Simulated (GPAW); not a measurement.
# Electron bands of SrCl₂

SrCl₂ (space group Fm3̄m, No. 225), a = 6.977 Å. The plot shows bands computed with LDA in GPAW (a plane-wave cutoff of 450 eV). Dots are the computed points. Zero is the top of the valence band.

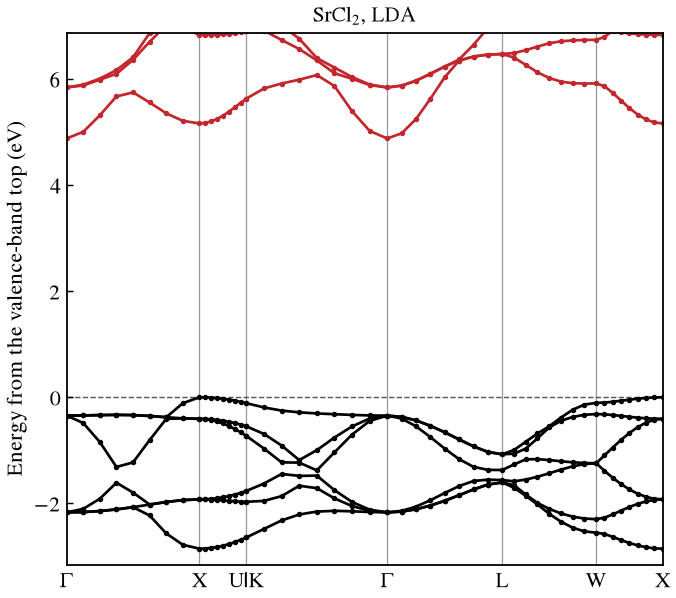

On the lines shown, the highest filled state is at X, the lowest empty one at Γ. The gap between them is 4.88 eV and indirect; the smallest vertical gap is 5.17 eV, at X. The top valence bands (6 of them) reach down to −2.9 eV. Gaps from LDA tend to fall short of measured ones, often by a third or more.

Measured cost of this study's runs, whether or not they are used above (GPAW, LDA, SrCl2, 3 atoms, cutoff 450 eV), all on 4 MPI ranks of Arm Neoverse V1, shared host:

| run | k-mesh | wall time |
| --- | --- | --- |
| SCF | 6×6×6 | 6.1 s |
| bands | – | 11 s |

Each time is that of one step. Some steps read the files of earlier runs, which need not all be listed here.
